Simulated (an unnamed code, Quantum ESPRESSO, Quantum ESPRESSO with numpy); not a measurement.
# Quantum ESPRESSO and the unnamed code on the carriers of MgO, part 2 of 4

How far can the band-edge numbers of MgO be trusted? Compute them twice, with different programs.

Quantum ESPRESSO 7.5 and the unnamed code; DFT PBEsol, scalar-relativistic, plane waves, PseudoDojo norm-conserving pseudopotentials.

So far. Step 2 (Ground state, Quantum ESPRESSO): At this level the gap is 3.31 eV on the k-mesh of the self-consistent run, which can miss the band edges.

## (3) Bands over the whole zone, Quantum ESPRESSO

A mesh of 18×18×14 points at fixed density shows where the extrema lie and feeds the interpolation.

The input, nscf.in:

```
&CONTROL
  verbosity = 'high'
  calculation = 'nscf'
  prefix      = 'x'
  outdir      = './tmp'
  pseudo_dir  = './pseudo'
/
&SYSTEM
  nbnd = 26
  ibrav       = 0
  nat         = 4
  ntyp        = 2
  ecutwfc     = 84.0
  occupations = 'fixed'
/
&ELECTRONS
  diago_full_acc = .true.
  diago_thr_init = 1.0d-9
  conv_thr         = 1.0d-12
  mixing_beta      = 0.7
  electron_maxstep = 100
/
ATOMIC_SPECIES
 Mg     24.3050  Mg.upf
 O      15.9990  O.upf
CELL_PARAMETERS angstrom
     3.492436128    0.000000000    0.000000000
    -1.746218064    3.024538408    0.000000000
     0.000000000    0.000000000    4.194192828
ATOMIC_POSITIONS crystal
 Mg     0.666666667   0.333333333   0.750000000
 Mg     0.333333333   0.666666667   0.250000000
 O      0.666666667   0.333333333   0.250000000
 O      0.333333333   0.666666667   0.750000000
K_POINTS automatic
 18 18 14 0 0 0
```

Started as:

```sh
> OMP_NUM_THREADS=1 mpirun -n 4 pw.x -nk 4 -in nscf.in > nscf.out
```

The log of the run:

```text
[banner, memory and clock lines left out]
Program PWSCF v.7.5

     Atomic positions and unit cell read from directory:
     ./tmp/x.save/

     Message from routine setup:
     using ibrav=0 with symmetry is DISCOURAGED, use correct ibrav instead

     G-vector sticks info

     bravais-lattice index     =            0
     lattice parameter (alat)  =       6.5997  a.u.
     unit-cell volume          =     298.9734 (a.u.)^3
     number of atoms/cell      =            4
     number of atomic types    =            2
     number of electrons       =        32.00
     number of Kohn-Sham states=           26
     kinetic-energy cutoff     =      84.0000  Ry
     charge density cutoff     =     336.0000  Ry
     Exchange-correlation= PBESOL
                           (   1   4  10   8   0   0   0)

     celldm(1)=   6.599748  celldm(2)=   0.000000  celldm(3)=   0.000000
     celldm(4)=   0.000000  celldm(5)=   0.000000  celldm(6)=   0.000000

     crystal axes: (cart. coord. in units of alat)
               a(1) = (   1.000000   0.000000   0.000000 )
               a(2) = (  -0.500000   0.866025   0.000000 )
               a(3) = (   0.000000   0.000000   1.200936 )

     reciprocal axes: (cart. coord. in units 2 pi/alat)
               b(1) = (  1.000000  0.577350 -0.000000 )
               b(2) = (  0.000000  1.154701  0.000000 )
               b(3) = (  0.000000 -0.000000  0.832684 )

     PseudoPot. # 1 for Mg read from file:
     ./pseudo/Mg.upf
     Pseudo is Norm-conserving, Zval = 10.0
     Using radial grid of 1510 points,  4 beta functions with:
                l(1) =   0
                l(2) =   0
                l(3) =   1
                l(4) =   1

     PseudoPot. # 2 for O  read from file:
     ./pseudo/O.upf
     Pseudo is Norm-conserving + core correction, Zval =  6.0
     Using radial grid of  936 points,  5 beta functions with:
                l(1) =   0
                l(2) =   0
                l(3) =   1
                l(4) =   1
                l(5) =   2

     atomic species   valence    mass     pseudopotential
     Mg               10.00    24.30500     Mg( 1.00)
     O                 6.00    15.99900     O ( 1.00)

     24 Sym. Ops., with inversion, found (12 have fractional translation)

   Cartesian axes

     site n.     atom                  positions (alat units)
         1        Mg     tau(   1) = (   0.5000000   0.2886751   0.9007021  )
         2        Mg     tau(   2) = (  -0.0000000   0.5773503   0.3002340  )
         3        O      tau(   3) = (   0.5000000   0.2886751   0.3002340  )
         4        O      tau(   4) = (  -0.0000000   0.5773503   0.9007021  )

   Crystallographic axes

     site n.     atom                  positions (cryst. coord.)
         1        Mg     tau(   1) = (  0.6666667  0.3333333  0.7500000  )
         2        Mg     tau(   2) = (  0.3333333  0.6666667  0.2500000  )
         3        O      tau(   3) = (  0.6666667  0.3333333  0.2500000  )
         4        O      tau(   4) = (  0.3333333  0.6666667  0.7500000  )

     number of k points=   296
                       cart. coord. in units 2pi/alat
        k(    1) = (   0.0000000   0.0000000   0.0000000), wk =   0.0004409
        k(    2) = (   0.0000000   0.0000000   0.0594774), wk =   0.0008818
        k(    3) = (   0.0000000   0.0000000   0.1189548), wk =   0.0008818
        k(    4) = (   0.0000000   0.0000000   0.1784322), wk =   0.0008818
        k(    5) = (   0.0000000   0.0000000   0.2379096), wk =   0.0008818
        k(    6) = (   0.0000000   0.0000000   0.2973870), wk =   0.0008818
        [...]

                       cryst. coord.
        k(    1) = (   0.0000000   0.0000000   0.0000000), wk =   0.0004409
        k(    2) = (   0.0000000   0.0000000   0.0714286), wk =   0.0008818
        k(    3) = (   0.0000000   0.0000000   0.1428571), wk =   0.0008818
        k(    4) = (   0.0000000   0.0000000   0.2142857), wk =   0.0008818
        k(    5) = (   0.0000000   0.0000000   0.2857143), wk =   0.0008818
        k(    6) = (   0.0000000   0.0000000   0.3571429), wk =   0.0008818
        [...]

     Dense  grid:    31061 G-vectors     FFT dimensions: (  40,  40,  48)

     The potential is recalculated from file :
     ./tmp/x.save/charge-density

     Starting wfcs are   18 randomized atomic wfcs +    8 random wfcs

     Band Structure Calculation
     Davidson diagonalization with overlap

     Computing kpt #:     1  of    74 on this pool

     Computing kpt #:     2  of    74 on this pool

     Computing kpt #:     3  of    74 on this pool

     Computing kpt #:     4  of    74 on this pool

     Computing kpt #:     5  of    74 on this pool

     Computing kpt #:     6  of    74 on this pool

     Computing kpt #:     7  of    74 on this pool

     Computing kpt #:     8  of    74 on this pool

     Computing kpt #:     9  of    74 on this pool

     Computing kpt #:    10  of    74 on this pool

     Computing kpt #:    11  of    74 on this pool

     Computing kpt #:    12  of    74 on this pool

     Computing kpt #:    13  of    74 on this pool

     Computing kpt #:    14  of    74 on this pool

     Computing kpt #:    15  of    74 on this pool

     Computing kpt #:    16  of    74 on this pool

[...]
Computing kpt #:    67  of    74 on this pool

     Computing kpt #:    68  of    74 on this pool

     Computing kpt #:    69  of    74 on this pool

     Computing kpt #:    70  of    74 on this pool

     Computing kpt #:    71  of    74 on this pool

     Computing kpt #:    72  of    74 on this pool

     Computing kpt #:    73  of    74 on this pool

     Computing kpt #:    74  of    74 on this pool

     ethr =  1.00E-09,  avg # of iterations = 25.4

     End of band structure calculation

          k = 0.0000 0.0000 0.0000 (  3899 PWs)   bands (ev):

   -65.9881 -65.9758 -33.0002 -32.9818 -32.9818 -32.9549 -32.9549 -32.9254
   -10.8294  -9.4215   2.3056   4.2221   4.2221   5.1470   5.1470   5.9421
     9.2474  15.2854  17.9649  18.3538  18.3538  21.4495  21.4495  21.5132
    21.5132  22.2388

          k = 0.0000 0.0000 0.0595 (  3899 PWs)   bands (ev):

   -65.9880 -65.9759 -32.9994 -32.9814 -32.9814 -32.9553 -32.9553 -32.9265
   -10.8115  -9.4385   2.3280   4.2328   4.2328   5.1346   5.1346   5.8346
     9.3612  15.1820  18.0703  18.3297  18.3297  21.2868  21.2868  21.6272
    21.6272  22.2804

          k = 0.0000 0.0000 0.1190 (  3911 PWs)   bands (ev):

   -65.9875 -65.9764 -32.9970 -32.9804 -32.9804 -32.9563 -32.9563 -32.9296
   -10.7589  -9.4888   2.3963   4.2645   4.2645   5.0980   5.0980   5.5511
     9.6654  14.8976  18.2766  18.2766  18.3675  20.8871  20.8871  21.9460
    21.9460  22.3951

          k = 0.0000 0.0000 0.1784 (  3923 PWs)   bands (ev):

   -65.9868 -65.9771 -32.9930 -32.9788 -32.9788 -32.9578 -32.9578 -32.9345
   -10.6740  -9.5705   2.5133   4.3160   4.3160   5.0394   5.0394   5.1657
    10.0917  14.4830  18.2347  18.2347  18.8223  20.3923  20.3923  22.4184
    22.4184  22.5474

     [... levels at further points cut ...]
          k = 0.3333 0.5774-0.4163 (  3864 PWs)   bands (ev):

   -65.9811 -65.9811 -33.0101 -33.0101 -32.9768 -32.9768 -32.9356 -32.9356
    -9.7705  -9.7705   2.3432   2.3432   3.4605   3.4605   5.5689   5.5689
    13.9419  13.9419  16.6528  16.6528  18.8826  18.8826  23.3818  23.3818
    24.0706  24.0706

     highest occupied, lowest unoccupied level (ev):     5.9421    9.2474

     XML data file, pseudopotentials, collected wavefunctions
```

Numbers from this step:

```
gap on the band mesh : 3.305 eV
```

## (4) Effective masses, Quantum ESPRESSO

Central differences along 13 directions give the curvature at each extremum. Two step lengths are used, which the caption names.

bands.in, as its differences from nscf.in of step 3:

```diff
@@ -2,3 +2,3 @@
   verbosity = 'high'
-  calculation = 'nscf'
+  calculation = 'bands'
   prefix      = 'x'
@@ -34,3 +34,12 @@
  O      0.333333333   0.666666667   0.750000000
-K_POINTS automatic
- 18 18 14 0 0 0
+K_POINTS crystal
+ 159
+   0.000000000  0.000000000  0.000000000 1
+   0.004446708 -0.002223354  0.000000000 1
+   0.000000000  0.003850962  0.000000000 1
+   0.000000000  0.000000000  0.005340212 1
+   0.003144297  0.001150893  0.000000000 1
+   0.003144297 -0.004295190  0.000000000 1
+   0.003144297 -0.001572149  0.003776100 1
+   0.003144297 -0.001572149 -0.003776100 1
+      [... 151 more points cut here ...]
```

Started as:

```sh
> OMP_NUM_THREADS=1 mpirun -n 4 pw.x -nk 4 -in bands.in > bands.out
```

The log of the run:

```text
[banner, memory and clock lines left out]
Program PWSCF v.7.5

     Atomic positions and unit cell read from directory:
     ./tmp/x.save/

     Message from routine setup:
     using ibrav=0 with symmetry is DISCOURAGED, use correct ibrav instead

     G-vector sticks info

     bravais-lattice index     =            0
     lattice parameter (alat)  =       6.5997  a.u.
     unit-cell volume          =     298.9734 (a.u.)^3
     number of atoms/cell      =            4
     number of atomic types    =            2
     number of electrons       =        32.00
     number of Kohn-Sham states=           26
     kinetic-energy cutoff     =      84.0000  Ry
     charge density cutoff     =     336.0000  Ry
     Exchange-correlation= PBESOL
                           (   1   4  10   8   0   0   0)

     celldm(1)=   6.599748  celldm(2)=   0.000000  celldm(3)=   0.000000
     celldm(4)=   0.000000  celldm(5)=   0.000000  celldm(6)=   0.000000

     crystal axes: (cart. coord. in units of alat)
               a(1) = (   1.000000   0.000000   0.000000 )
               a(2) = (  -0.500000   0.866025   0.000000 )
               a(3) = (   0.000000   0.000000   1.200936 )

     reciprocal axes: (cart. coord. in units 2 pi/alat)
               b(1) = (  1.000000  0.577350 -0.000000 )
               b(2) = (  0.000000  1.154701  0.000000 )
               b(3) = (  0.000000 -0.000000  0.832684 )

     PseudoPot. # 1 for Mg read from file:
     ./pseudo/Mg.upf
     Pseudo is Norm-conserving, Zval = 10.0
     Using radial grid of 1510 points,  4 beta functions with:
                l(1) =   0
                l(2) =   0
                l(3) =   1
                l(4) =   1

     PseudoPot. # 2 for O  read from file:
     ./pseudo/O.upf
     Pseudo is Norm-conserving + core correction, Zval =  6.0
     Using radial grid of  936 points,  5 beta functions with:
                l(1) =   0
                l(2) =   0
                l(3) =   1
                l(4) =   1
                l(5) =   2

     atomic species   valence    mass     pseudopotential
     Mg               10.00    24.30500     Mg( 1.00)
     O                 6.00    15.99900     O ( 1.00)

     24 Sym. Ops., with inversion, found (12 have fractional translation)

   Cartesian axes

     site n.     atom                  positions (alat units)
         1        Mg     tau(   1) = (   0.5000000   0.2886751   0.9007021  )
         2        Mg     tau(   2) = (  -0.0000000   0.5773503   0.3002340  )
         3        O      tau(   3) = (   0.5000000   0.2886751   0.3002340  )
         4        O      tau(   4) = (  -0.0000000   0.5773503   0.9007021  )

   Crystallographic axes

     site n.     atom                  positions (cryst. coord.)
         1        Mg     tau(   1) = (  0.6666667  0.3333333  0.7500000  )
         2        Mg     tau(   2) = (  0.3333333  0.6666667  0.2500000  )
         3        O      tau(   3) = (  0.6666667  0.3333333  0.2500000  )
         4        O      tau(   4) = (  0.3333333  0.6666667  0.7500000  )

     number of k points=   159
                       cart. coord. in units 2pi/alat
        k(    1) = (   0.0000000   0.0000000   0.0000000), wk =   0.0125786
        k(    2) = (   0.0044467  -0.0000000   0.0000000), wk =   0.0125786
        k(    3) = (   0.0000000   0.0044467   0.0000000), wk =   0.0125786
        k(    4) = (   0.0000000   0.0000000   0.0044467), wk =   0.0125786
        k(    5) = (   0.0031443   0.0031443   0.0000000), wk =   0.0125786
        k(    6) = (   0.0031443  -0.0031443   0.0000000), wk =   0.0125786
        [...]

                       cryst. coord.
        k(    1) = (   0.0000000   0.0000000   0.0000000), wk =   0.0125786
        k(    2) = (   0.0044467  -0.0022234   0.0000000), wk =   0.0125786
        k(    3) = (   0.0000000   0.0038510   0.0000000), wk =   0.0125786
        k(    4) = (   0.0000000   0.0000000   0.0053402), wk =   0.0125786
        k(    5) = (   0.0031443   0.0011509   0.0000000), wk =   0.0125786
        k(    6) = (   0.0031443  -0.0042952   0.0000000), wk =   0.0125786
        [...]

     Dense  grid:    31061 G-vectors     FFT dimensions: (  40,  40,  48)

     The potential is recalculated from file :
     ./tmp/x.save/charge-density

     Starting wfcs are   18 randomized atomic wfcs +    8 random wfcs

     Band Structure Calculation
     Davidson diagonalization with overlap

     Computing kpt #:     1  of    40 on this pool

     Computing kpt #:     2  of    40 on this pool

     Computing kpt #:     3  of    40 on this pool

     Computing kpt #:     4  of    40 on this pool

     Computing kpt #:     5  of    40 on this pool

     Computing kpt #:     6  of    40 on this pool

     Computing kpt #:     7  of    40 on this pool

     Computing kpt #:     8  of    40 on this pool

     Computing kpt #:     9  of    40 on this pool

     Computing kpt #:    10  of    40 on this pool

     Computing kpt #:    11  of    40 on this pool

     Computing kpt #:    12  of    40 on this pool

     Computing kpt #:    13  of    40 on this pool

     Computing kpt #:    14  of    40 on this pool

     Computing kpt #:    15  of    40 on this pool

     Computing kpt #:    16  of    40 on this pool

[...]
Computing kpt #:    33  of    40 on this pool

     Computing kpt #:    34  of    40 on this pool

     Computing kpt #:    35  of    40 on this pool

     Computing kpt #:    36  of    40 on this pool

     Computing kpt #:    37  of    40 on this pool

     Computing kpt #:    38  of    40 on this pool

     Computing kpt #:    39  of    40 on this pool

     Computing kpt #:    40  of    40 on this pool

     ethr =  1.00E-09,  avg # of iterations = 18.4

     End of band structure calculation

          k = 0.0000 0.0000 0.0000 (  3899 PWs)   bands (ev):

   -65.9881 -65.9758 -33.0002 -32.9818 -32.9818 -32.9549 -32.9549 -32.9254
   -10.8294  -9.4215   2.3056   4.2221   4.2221   5.1470   5.1470   5.9421
     9.2474  15.2854  17.9649  18.3538  18.3538  21.4495  21.4495  21.5132
    21.5132  22.2388

          k = 0.0044-0.0000 0.0000 (  3899 PWs)   bands (ev):

   -65.9881 -65.9758 -33.0002 -32.9818 -32.9818 -32.9549 -32.9549 -32.9254
   -10.8293  -9.4215   2.3057   4.2219   4.2220   5.1466   5.1471   5.9420
     9.2481  15.2858  17.9647  18.3527  18.3541  21.4488  21.4498  21.5123
    21.5123  22.2403

          k = 0.0000 0.0044 0.0000 (  3899 PWs)   bands (ev):

   -65.9881 -65.9758 -33.0002 -32.9818 -32.9818 -32.9549 -32.9549 -32.9254
   -10.8293  -9.4215   2.3057   4.2219   4.2220   5.1466   5.1471   5.9420
     9.2481  15.2858  17.9647  18.3527  18.3541  21.4488  21.4498  21.5123
    21.5123  22.2403

          k = 0.0000 0.0000 0.0044 (  3899 PWs)   bands (ev):

   -65.9881 -65.9758 -33.0002 -32.9818 -32.9818 -32.9549 -32.9549 -32.9254
   -10.8293  -9.4216   2.3057   4.2222   4.2222   5.1470   5.1470   5.9415
     9.2480  15.2848  17.9655  18.3537  18.3537  21.4486  21.4486  21.5139
    21.5139  22.2390

     [... levels at further points cut ...]
          k = 0.3590 0.5517-0.4420 (  3869 PWs)   bands (ev):

   -65.9812 -65.9811 -33.0101 -33.0097 -32.9787 -32.9747 -32.9361 -32.9357
    -9.7771  -9.7683   2.3331   2.3493   3.3605   3.6114   5.5433   5.5661
    13.8285  14.0001  16.6518  16.7271  18.8753  18.9053  22.9377  23.4663
    24.1535  24.2522

     XML data file, pseudopotentials, collected wavefunctions
```

Numbers from this step:

```
gap                             : 3.305 eV
least direct gap at the extrema : 3.305 eV
```

Principal masses from central differences at 0.008 and 0.03 1/Å; none where several bands meet, where no mass tensor could be fitted or where the gap at the point is too small for a parabola; 0.04 and 0.08 1/Å away from Γ, extrapolated to zero step, since the plane-wave count jumps with k. Band extrema:

```csv
band,point,k1,k2,k3,valleys in the zone,degeneracy,E - E_VBM (eV),direct gap there (eV),m1 (m_e),m2 (m_e),m3 (m_e),DOS mass of one valley (m_e),conductivity mass (m_e),non-parabolicity (1/eV)
conduction,Γ,0,0,0,1,1,3.305,3.305,0.337,0.337,0.371,0.348,0.348,-
valence,Γ,0,0,0,1,1,0,3.305,0.393,2.03,2.04,1.18,0.85,-
valence,H,0.3333,0.3333,-0.5,2,2,-0.3733,8.373,-,-,-,-,-,-
```

Cartesian directions of the cell. Directional masses, by row:

```csv
band,point,branch from the edge,offset from the edge (eV),m along 100 (m_e),m along 010 (m_e),m along 001 (m_e),m along 110 (m_e),m along 101 (m_e),m along 011 (m_e),m along 111 (m_e)
conduction,Γ,1,0,0.337,0.337,0.371,0.337,0.353,0.353,0.348
valence,Γ,1,0,2.02,2.02,0.391,2.02,0.66,0.66,0.852
valence,H,1,0,2.54,2.54,1.06,2.54,5.78,5.78,9.12
valence,H,2,0,2.54,2.54,1.06,2.54,0.858,0.858,0.956
```

The refined gap is 3.305 eV, within a few meV of the value on the ground-state mesh.

## (5) Transport from the interpolated bands, Quantum ESPRESSO

Boltzmann transport with one relaxation time: doping only moves the chemical potential, and τ drops out of the Seebeck and Hall coefficients.

This step: DFT PBEsol, scalar-relativistic, plane waves, PseudoDojo norm-conserving pseudopotentials (Quantum ESPRESSO with numpy post-processing).

This step gave:

```
hole density-of-states mass at 300 K     : 1.26 m_e, all valleys
electron density-of-states mass at 300 K : 0.353 m_e, all valleys; rough where light
gap used                                 : 3.305 eV
```

Mean of the diagonal. Seebeck coefficient against n-type doping:

```csv
n-type doping (cm^-3),300 K (μV/K),600 K (μV/K),900 K (μV/K)
1.0e17,-556,-648,-702
1.0e18,-359,-450,-504
3.0e18,-268,-357,-410
1.0e19,-174,-257,-309
3.0e19,-102,-172,-220
1.0e20,-50.3,-95.8,-133
3.0e20,-25.8,-50.7,-74.7
1.0e21,-12.7,-24.9,-
```

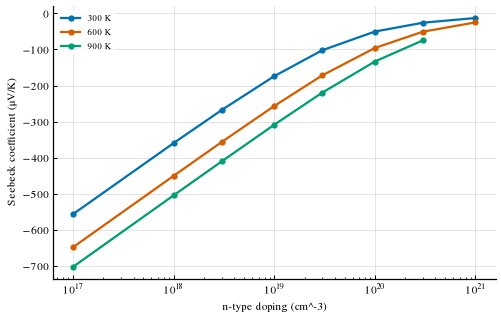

Seebeck coefficient against n-type doping.

Mean of the diagonal. Table of Seebeck coefficient by p-type doping:

```csv
p-type doping (cm^-3),300 K (μV/K),600 K (μV/K),900 K (μV/K)
1.0e17,722,838,947
1.0e18,524,639,749
3.0e18,430,545,654
1.0e19,328,442,551
3.0e19,238,350,458
1.0e20,151,254,360
3.0e20,90.6,181,280
1.0e21,53.9,135,214
```

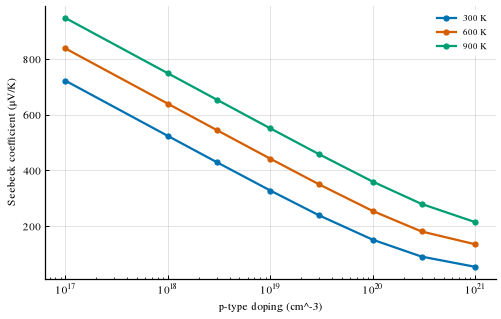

Seebeck coefficient against p-type doping.

Settings: bands on 18×18×14 points, 1883 star functions (5 a point), sums on 108×108×77; no shift of the gap.

The thermal density-of-states mass of electrons, 0.35 mₑ, agrees with 0.35 mₑ from the curvature and the valley count.

(Part 2 of 4 ends here.)

[Launcher and loader lines and one remark on files are left out of these logs.]

[Logs are printed without paths, hosts, clocks, repeated set-up lines and the standing remarks that a program may print on its own settings, such as how far it seeks lower states.]

[Hosts, paths, dates, database ids (printed as entryN), source tags and the programs' standing remarks are cut or masked in the printed files.]
